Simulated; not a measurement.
**GeH₄O (singlet): PBE, r2SCAN, PBE0, B3LYP, BHLYP, wB97M-V, B2PLYP over vertical spin and charge gaps and displaced geometries, cc-pVDZ**

How well do these functionals follow the top wave-function level for GeH₄O (singlet) over vertical spin and charge gaps and displaced geometries?

The runs use an electronic-structure code, Gaussian basis; cc-pVDZ, all electrons in the functionals, frozen cores in the correlation of double hybrids and RPA.

Plan: PBE, r2SCAN, PBE0, B3LYP, BHLYP, wB97M-V, B2PLYP, at charge 0, singlet; charge 0, triplet; charge 1, doublet; displaced geometry v1; displaced geometry v2 (not every functional at every point).

17 further runs of the same task are left out: 1 for a known fault of the program, 6 that didn't finish, 10 set aside as unsound or not needed.

## (1) What is computed

The geometry is a PBE0/def2-TZVP stationary point (not a proven minimum). No spin-orbit coupling is included. The filled d shell of Ge may be among the frozen orbitals whatever the setting's name suggests; the logs give the count.

6 atoms, charge 0, spin multiplicity 1.

Atoms are counted from 1 here; the program's logs count them from 0.

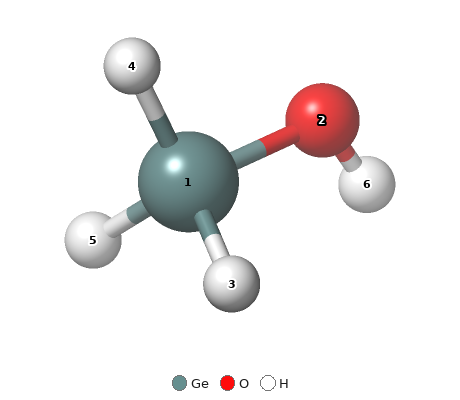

The geometry (germanium teal, oxygen red, hydrogen white); atoms are numbered from 1 in the order of the file.

No dispersion term is added; wB97M-V holds VV10 nonlocal correlation. B3LYP takes the VWN-RPA correlation.

The geometry shown and the zero of energy belong to the point charge 0, singlet. The yardstick, RCCSDT(Q), and other wave-function levels (R restricted, U unrestricted, valence and pair active spaces) come from earlier runs.

## (2) PBE, charge 0, singlet

in.yaml reads:

```yaml
crystal:
  periodic: [false, false, false]
  atoms:
    - {symbol: Ge, position_ang: [0.000000, -0.011677, 0.315636]}
    - {symbol: O, position_ang: [0.000000, 0.105329, -1.463675]}
    - {symbol: H, position_ang: [1.259685, -0.760144, 0.793059]}
    - {symbol: H, position_ang: [0.000000, 1.443682, 0.790510]}
    - {symbol: H, position_ang: [-1.259685, -0.760144, 0.793059]}
    - {symbol: H, position_ang: [0.000000, -0.753786, -1.890382]}
basis:
  gaussian: {orbitals: cc-pVDZ}
hamiltonian: {xc: {name: PBE}}
output: {orbitals: {seedname: orbitals}}
```

Started as:

```bash
> dft run in.yaml --threads 1 --pin off --events-out ev --progress --plain --max-ram 2393MiB
```

Standard output (excerpt; [...] marks lines left out):

```text
Functional definition: PBE
  name "PBE"
  cite "Perdew, Burke & Ernzerhof, Phys. Rev. Lett. 77, 3865 (1996) doi:10.1103/PhysRevLett.77.3865"
  parent pbe
[...]
742 factors; their error is unknown
[...]
mean field -58618.60077292 eV, -2154.1938452900 hartree, gradient 1.5e-5 eV, S^2 0.000000; 0 other end points of the search recorded, 0 dependent functions left out
reference -58618.60080392 eV, -2154.1938464295 hartree; 22, 22 occupied and 39, 39 virtual orbitals, 742 factors
Total energy: -58618.60080392 eV, -2154.1938464295 hartree
```

Wall time 1.9 s (1 thread of Intel Xeon at 2.50GHz, shared host).

## (3) PBE, charge 0, triplet

Changes to in.yaml since step 2:

```diff
@@ -11,2 +11,3 @@
   gaussian: {orbitals: cc-pVDZ}
+magnetization: {spin_polarized: true, initial_magnetization: 2}
 hamiltonian: {xc: {name: PBE}}
```

The command is unchanged.

Standard output (excerpt; [...] marks lines left out):

```text
Functional definition: PBE
  name "PBE"
  cite "Perdew, Burke & Ernzerhof, Phys. Rev. Lett. 77, 3865 (1996) doi:10.1103/PhysRevLett.77.3865"
  parent pbe
[...]
742 factors; their error is unknown
[...]
mean field -58612.55666080 eV, -2153.9717282666 hartree, gradient 1.3e-5 eV, S^2 2.003245; 6 other end points of the search recorded, 0 dependent functions left out
reference -58612.55669486 eV, -2153.9717295181 hartree; 23, 21 occupied and 38, 40 virtual orbitals, 742 factors
Total energy: -58612.55669486 eV, -2153.9717295181 hartree
```

Wall time 12 s (1 thread of Intel Xeon at 2.50GHz, shared host).

From the report: ⟨S²⟩ of the determinant 2.003 (pure triplet: 2.00).

From charge 0, singlet: +139.4 kcal/mol.

## (4) PBE, charge 1, doublet

Changes to in.yaml since step 3:

```diff
@@ -11,3 +11,4 @@
   gaussian: {orbitals: cc-pVDZ}
-magnetization: {spin_polarized: true, initial_magnetization: 2}
+total_charge: 1
+magnetization: {spin_polarized: true, initial_magnetization: 1}
 hamiltonian: {xc: {name: PBE}}
```

The command is unchanged.

Standard output (excerpt; [...] marks lines left out):

```text
Functional definition: PBE
  name "PBE"
  cite "Perdew, Burke & Ernzerhof, Phys. Rev. Lett. 77, 3865 (1996) doi:10.1103/PhysRevLett.77.3865"
  parent pbe
[...]
742 factors; their error is unknown
[...]
mean field -58608.22664210 eV, -2153.8126030144 hartree, gradient 2.7e-5 eV, S^2 0.754993; 5 other end points of the search recorded, 0 dependent functions left out
reference -58608.22667089 eV, -2153.8126040725 hartree; 22, 21 occupied and 39, 40 virtual orbitals, 742 factors
Total energy: -58608.22667089 eV, -2153.8126040725 hartree
```

Wall time 8.5 s (1 thread of Intel Xeon at 2.50GHz, shared host).

From the report: ⟨S²⟩ of the determinant 0.755 (pure doublet: 0.75).

From charge 0, singlet: +239.2 kcal/mol.

## (5) PBE, displaced geometry v1

in.yaml reads:

```yaml
crystal:
  periodic: [false, false, false]
  atoms:
    - {symbol: Ge, position_ang: [0.001676, -0.008929, 0.319644]}
    - {symbol: O, position_ang: [0.000843, 0.091935, -1.470820]}
    - {symbol: H, position_ang: [1.308492, -0.714228, 0.743300]}
    - {symbol: H, position_ang: [-0.053970, 1.426783, 0.770554]}
    - {symbol: H, position_ang: [-1.356039, -0.760863, 0.721614]}
    - {symbol: H, position_ang: [-0.032644, -0.767524, -1.924643]}
basis:
  gaussian: {orbitals: cc-pVDZ}
hamiltonian: {xc: {name: PBE}}
output: {orbitals: {seedname: orbitals}}
```

Launched as before.

Standard output (excerpt; [...] marks lines left out):

```text
Functional definition: PBE
  name "PBE"
  cite "Perdew, Burke & Ernzerhof, Phys. Rev. Lett. 77, 3865 (1996) doi:10.1103/PhysRevLett.77.3865"
  parent pbe
[...]
742 factors; their error is unknown
[...]
mean field -58618.54961778 eV, -2154.1919653732 hartree, gradient 1.7e-5 eV, S^2 0.000000; 0 other end points of the search recorded, 0 dependent functions left out
reference -58618.54964858 eV, -2154.1919665055 hartree; 22, 22 occupied and 39, 39 virtual orbitals, 742 factors
Total energy: -58618.54964858 eV, -2154.1919665055 hartree
```

It took 1.8 s on 1 thread of Intel Xeon at 2.50GHz, shared host.

From charge 0, singlet: +1.2 kcal/mol.

## (6) PBE, displaced geometry v2

in.yaml reads:

```yaml
crystal:
  periodic: [false, false, false]
  atoms:
    - {symbol: Ge, position_ang: [0.030382, -0.010077, 0.314923]}
    - {symbol: O, position_ang: [-0.134492, 0.115303, -1.452794]}
    - {symbol: H, position_ang: [1.201814, -0.782594, 0.795759]}
    - {symbol: H, position_ang: [0.025237, 1.365962, 0.811425]}
    - {symbol: H, position_ang: [-1.337507, -0.856997, 0.711091]}
    - {symbol: H, position_ang: [0.055709, -0.830376, -1.953384]}
basis:
  gaussian: {orbitals: cc-pVDZ}
hamiltonian: {xc: {name: PBE}}
output: {orbitals: {seedname: orbitals}}
```

Launched as before.

Standard output (excerpt; [...] marks lines left out):

```text
Functional definition: PBE
  name "PBE"
  cite "Perdew, Burke & Ernzerhof, Phys. Rev. Lett. 77, 3865 (1996) doi:10.1103/PhysRevLett.77.3865"
  parent pbe
[...]
742 factors; their error is unknown
[...]
mean field -58618.14152482 eV, -2154.1769682336 hartree, gradient 7.7e-5 eV, S^2 0.000000; 0 other end points of the search recorded, 0 dependent functions left out
reference -58618.14155713 eV, -2154.1769694210 hartree; 22, 22 occupied and 39, 39 virtual orbitals, 742 factors
Total energy: -58618.14155713 eV, -2154.1769694210 hartree
```

It took 1.7 s on 1 thread of Intel Xeon at 2.50GHz, shared host.

From charge 0, singlet: +10.6 kcal/mol.

## (7) r2SCAN, charge 0, singlet

in.yaml reads:

```yaml
crystal:
  periodic: [false, false, false]
  atoms:
    - {symbol: Ge, position_ang: [0.000000, -0.011677, 0.315636]}
    - {symbol: O, position_ang: [0.000000, 0.105329, -1.463675]}
    - {symbol: H, position_ang: [1.259685, -0.760144, 0.793059]}
    - {symbol: H, position_ang: [0.000000, 1.443682, 0.790510]}
    - {symbol: H, position_ang: [-1.259685, -0.760144, 0.793059]}
    - {symbol: H, position_ang: [0.000000, -0.753786, -1.890382]}
basis:
  gaussian: {orbitals: cc-pVDZ}
hamiltonian: {xc: {name: r2SCAN}}
```

Launched as before.

Standard output (excerpt; [...] marks lines left out):

```text
Functional definition: r2SCAN
  name "r2SCAN"
  cite "Furness, Kaplan, Ning, Perdew & Sun, J. Phys. Chem. Lett. 11, 8208 (2020) doi:10.1021/acs.jpclett.0c02405"
  cite "Furness, Kaplan, Ning, Perdew & Sun, J. Phys. Chem. Lett. 11, 9248 (2020) doi:10.1021/acs.jpclett.0c03077"
  parent r2scan
[...]
742 factors; their error is unknown
[...]
mean field -58628.31502344 eV, -2154.5508374123 hartree, gradient 1.2e-5 eV, S^2 0.000000; 0 other end points of the search recorded, 0 dependent functions left out
reference -58628.31503209 eV, -2154.5508377299 hartree; 22, 22 occupied and 39, 39 virtual orbitals, 742 factors
Total energy: -58628.31503209 eV, -2154.5508377299 hartree
```

It took 3.3 s on 1 thread of Intel Xeon at 2.50GHz, shared host.

## (8) r2SCAN, charge 0, triplet

Changes to in.yaml since step 7:

```diff
@@ -11,2 +11,3 @@
   gaussian: {orbitals: cc-pVDZ}
+magnetization: {spin_polarized: true, initial_magnetization: 2}
 hamiltonian: {xc: {name: r2SCAN}}
```

Same command.

Standard output (excerpt; [...] marks lines left out):

```text
Functional definition: r2SCAN
  name "r2SCAN"
  cite "Furness, Kaplan, Ning, Perdew & Sun, J. Phys. Chem. Lett. 11, 8208 (2020) doi:10.1021/acs.jpclett.0c02405"
  cite "Furness, Kaplan, Ning, Perdew & Sun, J. Phys. Chem. Lett. 11, 9248 (2020) doi:10.1021/acs.jpclett.0c03077"
  parent r2scan
[...]
742 factors; their error is unknown
[...]
mean field -58622.04789579 eV, -2154.3205247190 hartree, gradient 5.5e-5 eV, S^2 2.007497; 4 other end points of the search recorded, 0 dependent functions left out
reference -58622.04790703 eV, -2154.3205251320 hartree; 23, 21 occupied and 38, 40 virtual orbitals, 742 factors
Total energy: -58622.04790703 eV, -2154.3205251320 hartree
```

Wall time 15 s (1 thread of Intel Xeon at 2.50GHz, shared host).

From the report: ⟨S²⟩ of the determinant 2.007 (pure triplet: 2.00).

From charge 0, singlet: +144.5 kcal/mol.

## (9) r2SCAN, charge 1, doublet

Changes to in.yaml since step 8:

```diff
@@ -11,3 +11,4 @@
   gaussian: {orbitals: cc-pVDZ}
-magnetization: {spin_polarized: true, initial_magnetization: 2}
+total_charge: 1
+magnetization: {spin_polarized: true, initial_magnetization: 1}
 hamiltonian: {xc: {name: r2SCAN}}
```

Launched as before.

Standard output (excerpt; [...] marks lines left out):

```text
Functional definition: r2SCAN
  name "r2SCAN"
  cite "Furness, Kaplan, Ning, Perdew & Sun, J. Phys. Chem. Lett. 11, 8208 (2020) doi:10.1021/acs.jpclett.0c02405"
  cite "Furness, Kaplan, Ning, Perdew & Sun, J. Phys. Chem. Lett. 11, 9248 (2020) doi:10.1021/acs.jpclett.0c03077"
  parent r2scan
[...]
742 factors; their error is unknown
[...]
mean field -58617.75256790 eV, -2154.1626743304 hartree, gradient 5.3e-6 eV, S^2 0.761099; 4 other end points of the search recorded, 0 dependent functions left out
reference -58617.75257766 eV, -2154.1626746893 hartree; 22, 21 occupied and 39, 40 virtual orbitals, 742 factors
Total energy: -58617.75257766 eV, -2154.1626746893 hartree
```

Wall time 16 s (1 thread of Intel Xeon at 2.50GHz, shared host).

From the report: ⟨S²⟩ of the determinant 0.761 (pure doublet: 0.75).

From charge 0, singlet: +243.6 kcal/mol.

## (10) r2SCAN, displaced geometry v1

in.yaml reads:

```yaml
crystal:
  periodic: [false, false, false]
  atoms:
    - {symbol: Ge, position_ang: [0.001676, -0.008929, 0.319644]}
    - {symbol: O, position_ang: [0.000843, 0.091935, -1.470820]}
    - {symbol: H, position_ang: [1.308492, -0.714228, 0.743300]}
    - {symbol: H, position_ang: [-0.053970, 1.426783, 0.770554]}
    - {symbol: H, position_ang: [-1.356039, -0.760863, 0.721614]}
    - {symbol: H, position_ang: [-0.032644, -0.767524, -1.924643]}
basis:
  gaussian: {orbitals: cc-pVDZ}
hamiltonian: {xc: {name: r2SCAN}}
```

Launched as before.

Standard output (excerpt; [...] marks lines left out):

```text
Functional definition: r2SCAN
  name "r2SCAN"
  cite "Furness, Kaplan, Ning, Perdew & Sun, J. Phys. Chem. Lett. 11, 8208 (2020) doi:10.1021/acs.jpclett.0c02405"
  cite "Furness, Kaplan, Ning, Perdew & Sun, J. Phys. Chem. Lett. 11, 9248 (2020) doi:10.1021/acs.jpclett.0c03077"
  parent r2scan
[...]
742 factors; their error is unknown
[...]
mean field -58628.24568970 eV, -2154.5482894441 hartree, gradient 1.4e-5 eV, S^2 0.000000; 0 other end points of the search recorded, 0 dependent functions left out
reference -58628.24569829 eV, -2154.5482897598 hartree; 22, 22 occupied and 39, 39 virtual orbitals, 742 factors
Total energy: -58628.24569829 eV, -2154.5482897598 hartree
```

Run time: 3 s. Hardware: 1 thread of Intel Xeon at 2.50GHz, shared host.

From charge 0, singlet: +1.6 kcal/mol.

## (11) r2SCAN, displaced geometry v2

in.yaml reads:

```yaml
crystal:
  periodic: [false, false, false]
  atoms:
    - {symbol: Ge, position_ang: [0.030382, -0.010077, 0.314923]}
    - {symbol: O, position_ang: [-0.134492, 0.115303, -1.452794]}
    - {symbol: H, position_ang: [1.201814, -0.782594, 0.795759]}
    - {symbol: H, position_ang: [0.025237, 1.365962, 0.811425]}
    - {symbol: H, position_ang: [-1.337507, -0.856997, 0.711091]}
    - {symbol: H, position_ang: [0.055709, -0.830376, -1.953384]}
basis:
  gaussian: {orbitals: cc-pVDZ}
hamiltonian: {xc: {name: r2SCAN}}
output: {forces: true}
```

Launched as before.

Standard output (excerpt; [...] marks lines left out):

```text
Functional definition: r2SCAN
  name "r2SCAN"
  cite "Furness, Kaplan, Ning, Perdew & Sun, J. Phys. Chem. Lett. 11, 8208 (2020) doi:10.1021/acs.jpclett.0c02405"
  cite "Furness, Kaplan, Ning, Perdew & Sun, J. Phys. Chem. Lett. 11, 9248 (2020) doi:10.1021/acs.jpclett.0c03077"
  parent r2scan
[...]
742 factors; their error is unknown
[...]
Atom 2 at     1.201814    -0.782594     0.795759 Å, force     0.960019    -0.525880     0.237802 eV/Å
Atom 3 at     0.025237     1.365962     0.811425 Å, force    -0.045471     1.288726     0.420024 eV/Å
Atom 4 at    -1.337507    -0.856997     0.711091 Å, force     1.203871     0.798088     0.052099 eV/Å
Atom 5 at     0.055709    -0.830376    -1.953384 Å, force    -0.712887     3.481902     2.026925 eV/Å
Dipole moment:     0.177858    -0.229057     0.084142 e Å
```

Run time: 3.9 s. Hardware: 1 thread of Intel Xeon at 2.50GHz, shared host.

From charge 0, singlet: +11.7 kcal/mol.

## (12) PBE0, charge 0, singlet

in.yaml reads:

```yaml
crystal:
  periodic: [false, false, false]
  atoms:
    - {symbol: Ge, position_ang: [0.000000, -0.011677, 0.315636]}
    - {symbol: O, position_ang: [0.000000, 0.105329, -1.463675]}
    - {symbol: H, position_ang: [1.259685, -0.760144, 0.793059]}
    - {symbol: H, position_ang: [0.000000, 1.443682, 0.790510]}
    - {symbol: H, position_ang: [-1.259685, -0.760144, 0.793059]}
    - {symbol: H, position_ang: [0.000000, -0.753786, -1.890382]}
basis:
  gaussian: {orbitals: cc-pVDZ}
hamiltonian: {xc: {name: PBE0}}
output: {orbitals: {seedname: orbitals}}
```

Same command.

Standard output (excerpt; [...] marks lines left out):

```text
Functional definition: PBE0
  name "PBE0"
  cite "Adamo & Barone, J. Chem. Phys. 110, 6158 (1999) doi:10.1063/1.478522"
  cite "Perdew, Burke & Ernzerhof, Phys. Rev. Lett. 77, 3865 (1996) doi:10.1103/PhysRevLett.77.3865"
  parent pbe
[...]
626 factors; integrals over basis functions are off by at most 1.4e-3 eV
[...]
mean field -58620.28578924 eV, -2154.2557684978 hartree, gradient 4.0e-5 eV, S^2 0.000000; 0 other end points of the search recorded, 0 dependent functions left out
reference -58620.28581231 eV, -2154.2557693455 hartree; 22, 22 occupied and 39, 39 virtual orbitals, 626 factors
Total energy: -58620.28581231 eV, -2154.2557693455 hartree
```

Wall time 3 s (1 thread of Intel Xeon at 2.50GHz, shared host).

## (13) PBE0, charge 0, triplet

Changes to in.yaml since step 12:

```diff
@@ -11,2 +11,3 @@
   gaussian: {orbitals: cc-pVDZ}
+magnetization: {spin_polarized: true, initial_magnetization: 2}
 hamiltonian: {xc: {name: PBE0}}
```

Same command.

Standard output (excerpt; [...] marks lines left out):

```text
Functional definition: PBE0
  name "PBE0"
  cite "Adamo & Barone, J. Chem. Phys. 110, 6158 (1999) doi:10.1063/1.478522"
  cite "Perdew, Burke & Ernzerhof, Phys. Rev. Lett. 77, 3865 (1996) doi:10.1103/PhysRevLett.77.3865"
  parent pbe
[...]
626 factors; integrals over basis functions are off by at most 1.4e-3 eV
[...]
mean field -58613.90913575 eV, -2154.0214308042 hartree, gradient 4.8e-5 eV, S^2 2.006687; 1 other end points of the search recorded, 0 dependent functions left out
reference -58613.90916153 eV, -2154.0214317516 hartree; 23, 21 occupied and 38, 40 virtual orbitals, 626 factors
Total energy: -58613.90916153 eV, -2154.0214317516 hartree
```

It took 6.5 s on 1 thread of Intel Xeon at 2.50GHz, shared host.

From the report: ⟨S²⟩ of the determinant 2.007 (pure triplet: 2.00).

From charge 0, singlet: +147.0 kcal/mol.

## (14) PBE0, charge 1, doublet

Changes to in.yaml since step 13:

```diff
@@ -11,3 +11,4 @@
   gaussian: {orbitals: cc-pVDZ}
-magnetization: {spin_polarized: true, initial_magnetization: 2}
+total_charge: 1
+magnetization: {spin_polarized: true, initial_magnetization: 1}
 hamiltonian: {xc: {name: PBE0}}
```

The command is unchanged.

Standard output (excerpt; [...] marks lines left out):

```text
Functional definition: PBE0
  name "PBE0"
  cite "Adamo & Barone, J. Chem. Phys. 110, 6158 (1999) doi:10.1063/1.478522"
  cite "Perdew, Burke & Ernzerhof, Phys. Rev. Lett. 77, 3865 (1996) doi:10.1103/PhysRevLett.77.3865"
  parent pbe
[...]
626 factors; integrals over basis functions are off by at most 1.4e-3 eV
[...]
mean field -58609.58149369 eV, -2153.8623928919 hartree, gradient 1.8e-5 eV, S^2 0.761011; 1 other end points of the search recorded, 0 dependent functions left out
reference -58609.58151495 eV, -2153.8623936733 hartree; 22, 21 occupied and 39, 40 virtual orbitals, 626 factors
Total energy: -58609.58151495 eV, -2153.8623936733 hartree
```

It took 6 s on 1 thread of Intel Xeon at 2.50GHz, shared host.

From the report: ⟨S²⟩ of the determinant 0.761 (pure doublet: 0.75).

From charge 0, singlet: +246.8 kcal/mol.

## (15) PBE0, displaced geometry v1

in.yaml reads:

```yaml
crystal:
  periodic: [false, false, false]
  atoms:
    - {symbol: Ge, position_ang: [0.001676, -0.008929, 0.319644]}
    - {symbol: O, position_ang: [0.000843, 0.091935, -1.470820]}
    - {symbol: H, position_ang: [1.308492, -0.714228, 0.743300]}
    - {symbol: H, position_ang: [-0.053970, 1.426783, 0.770554]}
    - {symbol: H, position_ang: [-1.356039, -0.760863, 0.721614]}
    - {symbol: H, position_ang: [-0.032644, -0.767524, -1.924643]}
basis:
  gaussian: {orbitals: cc-pVDZ}
hamiltonian: {xc: {name: PBE0}}
output: {orbitals: {seedname: orbitals}}
```

Same command.

Standard output (excerpt; [...] marks lines left out):

```text
Functional definition: PBE0
  name "PBE0"
  cite "Adamo & Barone, J. Chem. Phys. 110, 6158 (1999) doi:10.1063/1.478522"
  cite "Perdew, Burke & Ernzerhof, Phys. Rev. Lett. 77, 3865 (1996) doi:10.1103/PhysRevLett.77.3865"
  parent pbe
[...]
626 factors; integrals over basis functions are off by at most 1.2e-3 eV
[...]
mean field -58620.21551218 eV, -2154.2531858635 hartree, gradient 3.7e-5 eV, S^2 0.000000; 0 other end points of the search recorded, 0 dependent functions left out
reference -58620.21553509 eV, -2154.2531867052 hartree; 22, 22 occupied and 39, 39 virtual orbitals, 626 factors
Total energy: -58620.21553509 eV, -2154.2531867052 hartree
```

Wall time 3.1 s (1 thread of Intel Xeon at 2.50GHz, shared host).

From charge 0, singlet: +1.6 kcal/mol.

## (16) PBE0, displaced geometry v2

in.yaml reads:

```yaml
crystal:
  periodic: [false, false, false]
  atoms:
    - {symbol: Ge, position_ang: [0.030382, -0.010077, 0.314923]}
    - {symbol: O, position_ang: [-0.134492, 0.115303, -1.452794]}
    - {symbol: H, position_ang: [1.201814, -0.782594, 0.795759]}
    - {symbol: H, position_ang: [0.025237, 1.365962, 0.811425]}
    - {symbol: H, position_ang: [-1.337507, -0.856997, 0.711091]}
    - {symbol: H, position_ang: [0.055709, -0.830376, -1.953384]}
basis:
  gaussian: {orbitals: cc-pVDZ}
hamiltonian: {xc: {name: PBE0}}
output: {forces: true, orbitals: {seedname: orbitals}}
```

Launched as before.

Standard output (excerpt; [...] marks lines left out):

```text
Functional definition: PBE0
  name "PBE0"
  cite "Adamo & Barone, J. Chem. Phys. 110, 6158 (1999) doi:10.1063/1.478522"
  cite "Perdew, Burke & Ernzerhof, Phys. Rev. Lett. 77, 3865 (1996) doi:10.1103/PhysRevLett.77.3865"
  parent pbe
[...]
626 factors; integrals over basis functions are off by at most 1.5e-3 eV
[...]
Atom 2 at     1.201814    -0.782594     0.795759 Å, force     1.008878    -0.557364     0.251510 eV/Å
Atom 3 at     0.025237     1.365962     0.811425 Å, force    -0.040957     1.364751     0.467563 eV/Å
Atom 4 at    -1.337507    -0.856997     0.711091 Å, force     1.198790     0.792686     0.047037 eV/Å
Atom 5 at     0.055709    -0.830376    -1.953384 Å, force    -0.751140     3.657706     2.093766 eV/Å
Dipole moment:     0.180089    -0.234217     0.096181 e Å
```

It took 4.2 s on 1 thread of Intel Xeon at 2.50GHz, shared host.

From charge 0, singlet: +12.3 kcal/mol.

(Part 1 of 3 ends here.)
